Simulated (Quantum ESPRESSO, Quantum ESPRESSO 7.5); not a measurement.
# Au(100): thickness series by an ASE script

Aim: how the work function and the surface energy of Au(100) settle with the number of layers.

Program: Quantum ESPRESSO 7.5. Level of theory: plane-wave DFT, PBE, GBRV ultrasoft pseudopotentials. Results are calculated unless marked as measured.

**Measured values to reproduce.**

For Au (clean (100) face, which reconstructs), “Properties of real metallic surfaces: Effects of density functional semilocality and van der Waals nonlocality” (2017, arxiv:1702.08515) quotes earlier work: work function (clean (100) face, which reconstructs) 5.22 eV.

Report form: the programs' logs are mostly left out.

## Step 1: The starting structure

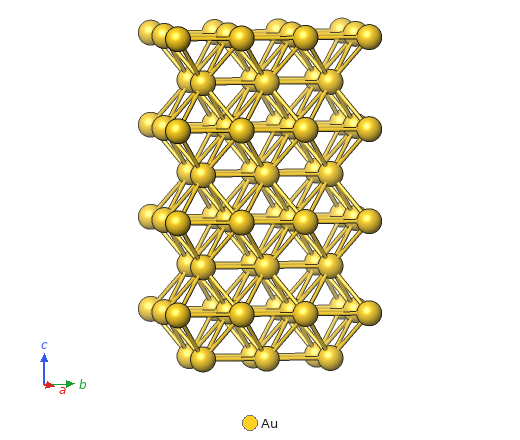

The cell as given, from the side, with the c axis up (gold yellow). 2×3×1 cells are drawn. Some periodic images of atoms are drawn too.

The cell holds 8 atoms: 8 Au. Its edges and angles: a = 2.885 Å, b = 2.885 Å, c = 29.280 Å, α = 90.0°, β = 90.0°, γ = 90.0°. It derives from Au. Vacuum lies along c.

As a file:

```
CELL_PARAMETERS angstrom
2.88500 0.00000 0.00000
0.00000 2.88500 0.00000
0.00000 0.00000 29.28000
ATOMIC_POSITIONS crystal
Au 0.50000 0.50000 0.25615
Au 0.00000 0.00000 0.32582
Au 0.50000 0.50000 0.39549
Au 0.00000 0.00000 0.46516
Au 0.50000 0.50000 0.53484
Au 0.00000 0.00000 0.60451
Au 0.50000 0.50000 0.67418
Au 0.00000 0.00000 0.74385
```

## Step 2: Running the series

ASE writes the inputs, starts pw.x and reads the results. Under ESM bc1 the zero of energy of a symmetric slab is the vacuum, so the work function is minus the Fermi level.

run.py reads:

```python
import json
import numpy as np
from ase.build import fcc100
from ase.calculators.espresso import Espresso, EspressoProfile

profile = EspressoProfile(command='mpirun -n 4 pw.x -nk 4', pseudo_dir='../pseudo')
pseudopotentials = {'Au': 'au_pbe_v1.uspp.F.UPF'}
system = {'ecutwfc': 40, 'ecutrho': 200, 'occupations': 'smearing', 'smearing': 'mv', 'degauss': 0.02}


def calculator(name, kpts, **extra):
    data = dict(control=dict(tprnfor=True, verbosity='high', disk_io='none'),
                system=system | extra,
                electrons=dict(conv_thr=1e-07, mixing_beta=0.4, mixing_mode='local-TF',
                               electron_maxstep=100))
    return Espresso(profile=profile, directory=name, pseudopotentials=pseudopotentials, kpts=kpts, input_data=data)


def centre(atoms):
    z = atoms.positions[:, 2]
    atoms.positions[:, 2] -= (z.max() + z.min()) / 2  # ESM wants the slab about z = 0
    return atoms


rows = []
for n in [3, 4, 5, 6, 7, 8]:
    slab = centre(fcc100('Au', size=(1, 1, n), a=4.08, vacuum=7.5, periodic=True))
    slab.set_initial_magnetic_moments([0.0] * n)
    slab.calc = calculator(f'n{n}', (10, 10, 1), assume_isolated='esm', esm_bc='bc1')
    energy = slab.get_potential_energy()
    work = -slab.calc.get_fermi_level()
    force = slab.get_forces()[-1, 2]
    rows.append([n, energy, work, force])
    print(f'{n} layers: E = {energy:.5f} eV, work function {work:.3f} eV, force on the top atom {force:+.3f} eV/A')

n, energy = np.array(rows)[:, :2].T
slope, offset = np.polyfit(n[1:], energy[1:], 1)
area = np.linalg.norm(np.cross(*slab.cell[:2]))
gamma = offset / (2 * area) * 16.0218
print(f'bulk energy from the slope {slope:.5f} eV an atom; unrelaxed surface energy {gamma:.3f} J/m^2')
json.dump(dict(rows=rows, slope=slope, gamma=gamma), open('result.json', 'w'))
```

Launch:

```console
$ OMP_NUM_THREADS=1 python run.py
```

It took 17 min on 4 MPI ranks of Arm Neoverse N1, shared host; peak memory 1.1 GiB.

Read from the output:

| Quantity | Value |
| --- | --- |
| surface energy | 0.8013 J/m² |
| work function of the thickest slab | 5.053 eV |

Work function against layers:

```
layers  work function (eV)
  3.00                5.09
  4.00                5.03
  5.00                4.99
  6.00                5.07
  7.00                5.10
  8.00                5.05
```

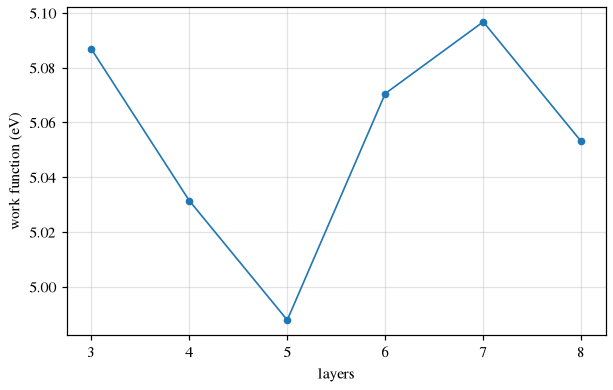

Work function against layers.

Force on the top atom along the normal against layers:

| layers | force on the top atom along the normal (eV/Å) |
| --- | --- |
| 3.00 | 0.355 |
| 4.00 | 0.311 |
| 5.00 | 0.294 |
| 6.00 | 0.312 |
| 7.00 | 0.340 |
| 8.00 | 0.343 |

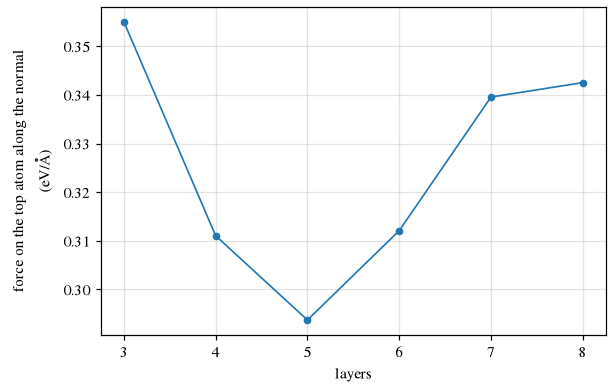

Force on the top atom along the normal against layers.

Energy less the bulk line's slope against layers:

```
layers  energy less the bulk line's slope (meV)
  3.00                                      828
  4.00                                      837
  5.00                                      827
  6.00                                      844
  7.00                                      808
  8.00                                      847
```

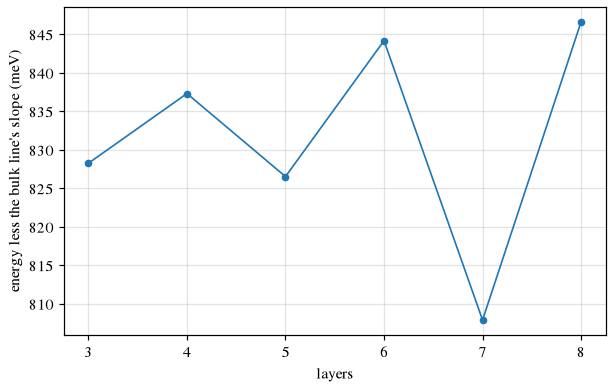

Energy less the bulk line's slope, plotted against layers.

## Step 3: Running the series: PBEsol, GBRV ultrasoft

Level of this step: plane-wave DFT, PBEsol, GBRV ultrasoft pseudopotentials (Quantum ESPRESSO 7.5).

run.py is the input of step 2 with these lines changed:

```diff
@@ -6,3 +6,3 @@
 profile = EspressoProfile(command='mpirun -n 4 pw.x -nk 4', pseudo_dir='../pseudo')
-pseudopotentials = {'Au': 'au_pbe_v1.uspp.F.UPF'}
+pseudopotentials = {'Au': 'au_pbesol_v1.uspp.F.UPF'}
 system = {'ecutwfc': 40, 'ecutrho': 200, 'occupations': 'smearing', 'smearing': 'mv', 'degauss': 0.02}
```

Launch:

```console
$ OMP_NUM_THREADS=1 python run.py
```

Wall time 18 min (4 MPI ranks); peak memory 1.1 GiB; 72 min of CPU time.

Read from the output:

| Property | Result |
| --- | --- |
| surface energy | 1.207 J/m² |
| work function of the thickest slab | 5.186 eV |

Table of work function by layers:

```csv
layers,work function (eV)
3.00,5.22
4.00,5.17
5.00,5.13
6.00,5.21
7.00,5.23
8.00,5.19
```

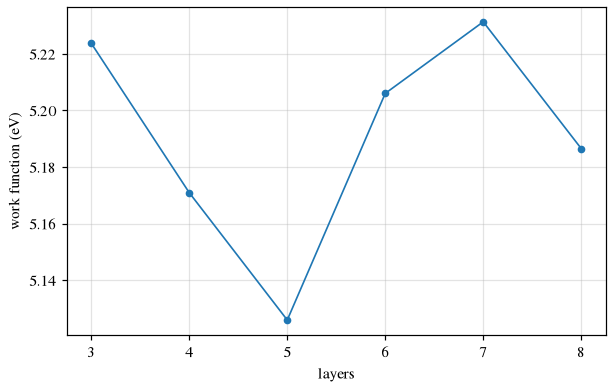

Work function, plotted against layers.

Force on the top atom along the normal against layers:

| layers | force on the top atom along the normal (eV/Å) |
| --- | --- |
| 3.00 | -0.121 |
| 4.00 | -0.144 |
| 5.00 | -0.172 |
| 6.00 | -0.147 |
| 7.00 | -0.132 |
| 8.00 | -0.130 |

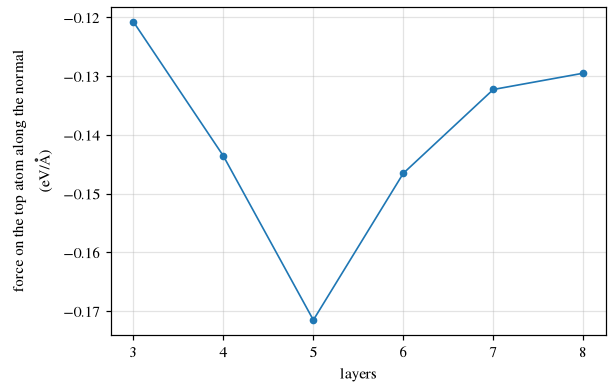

Force on the top atom along the normal against layers.

Energy less the bulk line's slope against layers:

```csv
layers,energy less the bulk line's slope (meV)
3.00,1250
4.00,1260
5.00,1247
6.00,1265
7.00,1230
8.00,1268
```

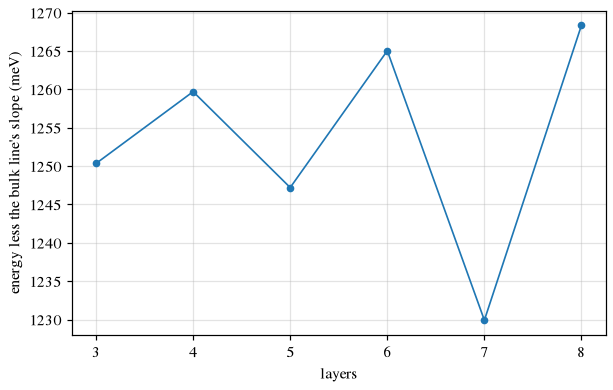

Energy less the bulk line's slope against layers.

## Step 4: By hand

γ = (E_N − N e_bulk)/(2A). The excess of the thickest slab is 0.847 eV and A = 8.323 Å²: 0.847/(2 × 8.323) × 16.02 = 0.81 J/m² (1 eV/Å² = 16.02 J/m²); the fit's intercept gives 0.80.

## Step 5: Outcome

```
work function of the thickest slab, PBE, GBRV ultrasoft    : 5.05 eV
unrelaxed surface energy, PBE, GBRV ultrasoft              : 0.80 J/m²
work function of the thickest slab, PBEsol, GBRV ultrasoft : 5.19 eV
unrelaxed surface energy, PBEsol, GBRV ultrasoft           : 1.21 J/m²
```

The thickest slab gives a work function of 5.05 eV and the series an unrelaxed surface energy of 0.80 J/m² (PBE, GBRV ultrasoft). The work function swings by 0.11 eV over 3 to 8 layers and by 0.04 eV over the last step; confined states crossing the Fermi level and the finite mesh both contribute. From 6 layers on it stays within 0.1 eV. The force on the top atom of the thickest slab points outwards (0.34 eV/Å). Experiment, extrapolated from the liquid and averaged over faces, gives a surface energy of 1.50 J/m² (arxiv:0801.1077, 2008); the value here lies under it, as is usual for gradient-corrected functionals. The slabs are cut from the bulk at the tabulated lattice constant and not relaxed; the surface energy comes from a straight line through the energies of all but the thinnest slab. Spin-orbit coupling is left out; depending on the atoms that carry the levels of interest, it can split and shift them by tenths of an eV to an eV or more.

Calculation against experiment:

| quantity | measured | PBE, GBRV | PBEsol, GBRV |
| --- | --- | --- | --- |
| work function (clean (100) face, which reconstructs) (eV) | 5.22 | 5.05 (-0.17 eV) | 5.19 (-0.03 eV) |

Measured values from arxiv:1702.08515 (2017).

How well it matches: The grades are ours: good and fair within 3 and 7 % for the work function. Other measurements of the same face can differ from the value quoted by 0.1 to 0.2 eV.

[Logs are printed without paths, hosts, clocks, repeated set-up lines and the standing remarks that a program may print on its own settings, such as how far it seeks lower states.]

[Hosts, paths, dates, database ids (printed as entryN), source tags and the programs' standing remarks are cut or masked in the printed files.]

[Maps of the electrostatic potential energy from the unnamed code leave out the sawtooth potential of an applied field or a dipole correction, so their vacuum need not be flat; planar profiles and work functions include it.]
